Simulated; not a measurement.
## Phonon calculation of MoTe2 (part 1 of 2)

System: MoTe2 (P6₃/mmc, 6 atoms in the cell).
Method: DFT, PBEsol, all-electron LAPW, scalar-relativistic; harmonic phonons by finite displacements, no spin polarisation.

The structure derives from an entry of the Crystallography Open Database. It belongs to a series of runs on one base structure; here: volume scaled by 1.030.

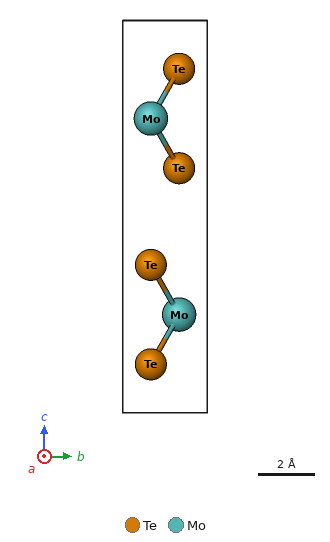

**Figure 1.** The input geometry (ball-and-stick view of the cell of the calculation, along the a axis). Near neighbours in the crystal (not all of them lie inside the picture): Te has 3 Mo at 2.71 Å; Mo has 6 Te at 2.71 Å.

### Input file
```yaml
crystal:
  lattice:
    - [3.5287939991, 0.0, 0.0]
    - [-1.76439699955, 3.05602524794, 0.0]
    - [0.0, 0.0, 14.14814617774]
  atoms:
    - { symbol: Te, position: [0.333333333333, 0.666666666667, 0.623208075605] }
    - { symbol: Te, position: [0.666666666667, 0.333333333333, 0.123208075605] }
    - { symbol: Te, position: [0.333333333333, 0.666666666667, 0.876791924395] }
    - { symbol: Te, position: [0.666666666667, 0.333333333333, 0.376791924395] }
    - { symbol: Mo, position: [0.333333333333, 0.666666666667, 0.25] }
    - { symbol: Mo, position: [0.666666666667, 0.333333333333, 0.75] }
kpoints:
  mp_grid: { grid: [6, 6, 2] }
scf:
  occupations: { method: fixed }
hamiltonian:
  xc: pbesol
  pseudopotentials: { kind: all_electron, lapw: { basis_error: 0.001 } }
phonons:
  supercell: [1, 1, 1]
```

Run as:
```bash
dft run input.yaml --threads 2 --pin off --max-ram 6144MiB --backend cpu --events-out ev --progress --plain --runs-dir out
```

### What the program printed
```
LAPW: plane waves up to 8.577 Å⁻¹, error target 1.0e-3 eV per atom; small_component_spin mean_spin; Mo in spheres of 1.295 Å, 30 of its electrons in bands, Dirac shells []; Te in spheres of 1.339 Å, 24 of its electrons in bands, Dirac shells [] (how accurate: hamiltonian.pseudopotentials.lapw.basis_error, Limitations)
Engine: dft, aarch64-unknown-linux-gnu
Pseudopotentials: kind: all_electron
Pseudopotential: Te, LAPW, valence charge 24, lapw/all_electron/scalar/gaussian/Te, Koelling and Harmon's equation, gaussian nucleus
Pseudopotential: Mo, LAPW, valence charge 30, lapw/all_electron/scalar/gaussian/Mo, Koelling and Harmon's equation, gaussian nucleus
Functional definition: PBEsol
  exchange = pbesol_x
  correlation = pbesol_c
davidson cushion auto → on  (no smearing: the cushion is to keep the highest requested band from converging to the state above it; pin scf.eigensolver.cushion to override)
Crystal: 6 atoms, lattice volume = 152.575 Å³
Basis set: ecut = 280.28506658471696 eV, 1599 PW (Γ), exchange–correlation at level 2
Bands: 94, of which v1, the nominal top of the filled ones, is band 78 counted from 1 (77 counted from 0)
Symmetry: 24 space group operations
k-points: 14 of 72
Non-local potential: Te, projectors of the file, none
Non-local potential: Mo, projectors of the file, none
Initial density: superposition of atomic densities (chi_scale 0.1, normalization cell, long waves kept (reshape's long-wave potential 0.03 eV rms))
Initial wavefunctions: plane waves of lowest kinetic energy (no species holds an atomic orbital)
Functional: x = pbesol(κ = 0.804, μ = 0.12345679012345678), c = pbesol(β = 0.046)
iter 1 solved again at ethr=1.46e-3 eV; its pass at ethr=1.00e-1 eV (dr2=2.28e0 eV) is discarded
SCF iter   1: F=—  HF=-959465.463480 eV  |F-HF|=—  |Δ(HF+E_count)|=         —  Δρ=3.54e-2  dr2=2.29e0  ethr=1.46e-3  ⟨swp⟩=2.0  Hψ=8461  notcnv=0
preconditioner: auto → Resta (q_TF=auto, 2.738 Å⁻¹)  ε∞=4.7  [insulator: Δε(μ)=0.828 eV  Ē_g=9.398 eV  n_scr=66 (ndim 8)  ℏωp=18.0 eV  f_vac=0.094  ε∞_Penn≈4.7]
SCF iter   2: F=—  HF=-959464.950474 eV  |F-HF|=—  |Δ(HF+E_count)|=   5.13e-1  Δρ=2.60e-2  dr2=5.60e0  ethr=1.46e-3  ⟨swp⟩=2.9  Hψ=4024  notcnv=0
SCF iter   3: F=—  HF=-959464.280212 eV  |F-HF|=—  |Δ(HF+E_count)|=   6.70e-1  Δρ=1.38e-2  dr2=4.77e-1  ethr=1.46e-3  ⟨swp⟩=2.9  Hψ=3854  notcnv=0
iter 4 solved again at ethr=1.50e-5 eV; its pass at ethr=3.06e-4 eV (dr2=2.34e-2 eV) is discarded
SCF iter   4: F=—  HF=-959464.121885 eV  |F-HF|=—  |Δ(HF+E_count)|=   1.58e-1  Δρ=3.24e-3  dr2=2.34e-2  ethr=1.50e-5  ⟨swp⟩=2.0  Hψ=6936  notcnv=0
SCF iter   5: F=—  HF=-959464.121350 eV  |F-HF|=—  |Δ(HF+E_count)|=         —  Δρ=1.67e-3  dr2=1.06e-2  ethr=1.50e-5  ⟨swp⟩=2.9  Hψ=3998  notcnv=0
the basis was enlarged: its passes take 986.9 KiB over the memory plan, 2 of 2 planned eigensolver slots
SCF iter   6: F=—  HF=-959464.120638 eV  |F-HF|=—  |Δ(HF+E_count)|=   7.12e-4  Δρ=2.98e-4  dr2=3.69e-4  ethr=6.80e-6  ⟨swp⟩=2.2  Hψ=3938  notcnv=0
SCF iter   7: F=—  HF=-959464.120727 eV  |F-HF|=—  |Δ(HF+E_count)|=   8.85e-5  Δρ=2.08e-4  dr2=2.31e-4  ethr=2.36e-7  ⟨swp⟩=3.1  Hψ=4073  notcnv=0
SCF iter   8: F=—  HF=-959464.120689 eV  |F-HF|=—  |Δ(HF+E_count)|=   3.78e-5  Δρ=7.41e-5  dr2=1.35e-5  ethr=1.48e-7  ⟨swp⟩=2.8  Hψ=3959  notcnv=0
SCF iter   9: F=—  HF=-959464.120692 eV  |F-HF|=—  |Δ(HF+E_count)|=   2.76e-6  Δρ=3.12e-5  dr2=3.30e-6  ethr=8.63e-9  ⟨swp⟩=3.1  Hψ=4142  notcnv=0
SCF iter  10: F=—  HF=-959464.120692 eV  |F-HF|=—  |Δ(HF+E_count)|=   8.72e-8  Δρ=1.27e-5  dr2=5.68e-7  ethr=2.11e-9  ⟨swp⟩=3.1  Hψ=4058  notcnv=0
SCF iter  11: F=—  HF=-959464.120692 eV  |F-HF|=—  |Δ(HF+E_count)|=   1.18e-8  Δρ=6.76e-6  dr2=2.11e-7  ethr=3.64e-10  ⟨swp⟩=3.0  Hψ=4090  notcnv=0
SCF iter  12: F=—  HF=-959464.120692 eV  |F-HF|=—  |Δ(HF+E_count)|=   2.10e-8  Δρ=3.83e-6  dr2=7.90e-8  ethr=1.35e-10  ⟨swp⟩=3.0  Hψ=3984  notcnv=0
SCF iter  13: F=-959464.120692 eV  HF=-959464.120692 eV  |F-HF|=4.66e-10  |Δ(HF+E_count)|=   1.75e-8  Δρ=4.98e-7  dr2=7.22e-10  ethr=5.07e-11  ⟨swp⟩=3.0  Hψ=4001  notcnv=0
SCF 1 converged in 13 iterations: F = -959464.120692 eV  dr2 = 7.22e-10
Symmetry: 1 space group operations
k-points: 40 of 72 (time reversal used)
Initial density: handed on by an earlier stage of this run
Initial wavefunctions: plane waves of lowest kinetic energy (no species holds an atomic orbital; no wavefunctions were taken with the density)
iter 1 solved again at ethr=2.93e-6 eV; its pass at ethr=1.00e-1 eV (dr2=4.58e-3 eV) is discarded
SCF iter   1: F=—  HF=-959464.120352 eV  |F-HF|=—  |Δ(HF+E_count)|=         —  Δρ=4.70e-4  dr2=4.53e-3  ethr=2.93e-6  ⟨swp⟩=4.1  Hψ=28276  notcnv=0
preconditioner: auto → Resta (q_TF=auto, 2.738 Å⁻¹)  ε∞=4.9  [insulator: Δε(μ)=0.862 eV  Ē_g=9.179 eV  n_scr=66 (ndim 8)  ℏωp=18.0 eV  f_vac=0.113  ε∞_Penn≈4.9]
SCF iter   2: F=—  HF=-959464.119961 eV  |F-HF|=—  |Δ(HF+E_count)|=   3.91e-4  Δρ=2.37e-4  dr2=8.76e-4  ethr=2.90e-6  ⟨swp⟩=3.0  Hψ=11777  notcnv=0
iter 3 solved again at ethr=4.13e-8 eV; its pass at ethr=5.61e-7 eV (dr2=6.44e-5 eV) is discarded
SCF iter   3: F=—  HF=-959464.119883 eV  |F-HF|=—  |Δ(HF+E_count)|=   7.83e-5  Δρ=1.35e-4  dr2=6.44e-5  ethr=4.13e-8  ⟨swp⟩=2.0  Hψ=19562  notcnv=0
SCF iter   4: F=—  HF=-959464.119869 eV  |F-HF|=—  |Δ(HF+E_count)|=   1.42e-5  Δρ=5.25e-5  dr2=1.16e-5  ethr=4.13e-8  ⟨swp⟩=3.0  Hψ=11567  notcnv=0
SCF iter   5: F=—  HF=-959464.119869 eV  |F-HF|=—  |Δ(HF+E_count)|=   2.63e-8  Δρ=4.62e-5  dr2=1.34e-5  ethr=7.41e-9  ⟨swp⟩=3.0  Hψ=11572  notcnv=0
SCF iter   6: F=—  HF=-959464.119867 eV  |F-HF|=—  |Δ(HF+E_count)|=   2.05e-6  Δρ=7.83e-6  dr2=1.54e-7  ethr=7.41e-9  ⟨swp⟩=2.0  Hψ=11241  notcnv=0
SCF iter   7: F=—  HF=-959464.119867 eV  |F-HF|=—  |Δ(HF+E_count)|=   2.04e-8  Δρ=4.63e-6  dr2=1.00e-7  ethr=9.88e-11  ⟨swp⟩=3.0  Hψ=11562  notcnv=0
SCF iter   8: F=—  HF=-959464.119867 eV  |F-HF|=—  |Δ(HF+E_count)|=   1.29e-8  Δρ=2.10e-6  dr2=1.44e-8  ethr=6.44e-11  ⟨swp⟩=2.1  Hψ=11249  notcnv=0
SCF iter   9: F=—  HF=-959464.119867 eV  |F-HF|=—  |Δ(HF+E_count)|=   1.98e-9  Δρ=8.70e-7  dr2=1.91e-9  ethr=2.25e-11 (applied; sched 9.22e-12)  ⟨swp⟩=2.0  Hψ=11240  notcnv=0
SCF iter  10: F=-959464.119867 eV  HF=-959464.119867 eV  |F-HF|=1.16e-10  |Δ(HF+E_count)|=  3.49e-10  Δρ=3.98e-7  dr2=4.00e-10  ethr=2.25e-11 (applied; sched 1.23e-12)  ⟨swp⟩=2.0  Hψ=11240  notcnv=0
SCF 2 converged in 10 iterations: F = -959464.119867 eV  dr2 = 4.00e-10
Symmetry: 2 space group operations
k-points: 26 of 72 (time reversal used)
iter 1 solved again at ethr=8.90e-7 eV; its pass at ethr=1.00e-1 eV (dr2=1.39e-3 eV) is discarded
SCF iter   1: F=—  HF=-959464.120428 eV  |F-HF|=—  |Δ(HF+E_count)|=         —  Δρ=3.46e-4  dr2=1.38e-3  ethr=8.90e-7  ⟨swp⟩=4.5  Hψ=19042  notcnv=0
preconditioner: auto → Resta (q_TF=auto, 2.738 Å⁻¹)  ε∞=4.9  [insulator: Δε(μ)=0.864 eV  Ē_g=9.183 eV  n_scr=66 (ndim 8)  ℏωp=18.0 eV  f_vac=0.113  ε∞_Penn≈4.9]
SCF iter   2: F=—  HF=-959464.120343 eV  |F-HF|=—  |Δ(HF+E_count)|=   8.49e-5  Δρ=2.90e-4  dr2=4.71e-4  ethr=8.85e-7  ⟨swp⟩=3.0  Hψ=7502  notcnv=0
SCF iter   3: F=—  HF=-959464.120269 eV  |F-HF|=—  |Δ(HF+E_count)|=   7.47e-5  Δρ=1.14e-4  dr2=6.40e-5  ethr=3.02e-7  ⟨swp⟩=2.1  Hψ=7309  notcnv=0
SCF iter   4: F=—  HF=-959464.120258 eV  |F-HF|=—  |Δ(HF+E_count)|=   1.06e-5  Δρ=5.66e-5  dr2=1.18e-5  ethr=4.10e-8  ⟨swp⟩=2.8  Hψ=7399  notcnv=0
SCF iter   5: F=—  HF=-959464.120256 eV  |F-HF|=—  |Δ(HF+E_count)|=   2.37e-6  Δρ=2.11e-5  dr2=1.37e-6  ethr=7.54e-9  ⟨swp⟩=3.0  Hψ=7541  notcnv=0
SCF iter   6: F=—  HF=-959464.120256 eV  |F-HF|=—  |Δ(HF+E_count)|=   7.42e-8  Δρ=1.41e-5  dr2=1.08e-6  ethr=8.79e-10  ⟨swp⟩=3.0  Hψ=7445  notcnv=0
iter 7 solved again at ethr=2.33e-11 eV; its pass at ethr=6.90e-10 eV (dr2=3.63e-8 eV) is discarded
SCF iter   7: F=—  HF=-959464.120255 eV  |F-HF|=—  |Δ(HF+E_count)|=   1.73e-7  Δρ=3.76e-6  dr2=3.63e-8  ethr=2.33e-11  ⟨swp⟩=2.2  Hψ=12697  notcnv=0
SCF iter   8: F=—  HF=-959464.120255 eV  |F-HF|=—  |Δ(HF+E_count)|=   1.86e-9  Δρ=1.45e-6  dr2=7.81e-9  ethr=2.33e-11  ⟨swp⟩=3.0  Hψ=7408  notcnv=0
SCF iter   9: F=-959464.120255 eV  HF=-959464.120255 eV  |F-HF|=4.66e-10  |Δ(HF+E_count)|=  8.15e-10  Δρ=4.47e-7  dr2=5.38e-10  ethr=2.25e-11 (applied; sched 5.01e-12)  ⟨swp⟩=2.0  Hψ=7306  notcnv=0
SCF 3 converged in 9 iterations: F = -959464.120255 eV  dr2 = 5.38e-10
iter 1 solved again at ethr=9.17e-7 eV; its pass at ethr=1.00e-1 eV (dr2=1.43e-3 eV) is discarded
```

Timing: the PBEsol phonon run behind this took 7.7 min of wall time on 2 threads of Arm Neoverse V1, with a peak memory of 1.2 GiB. The host was shared with other jobs. The program was a development build.
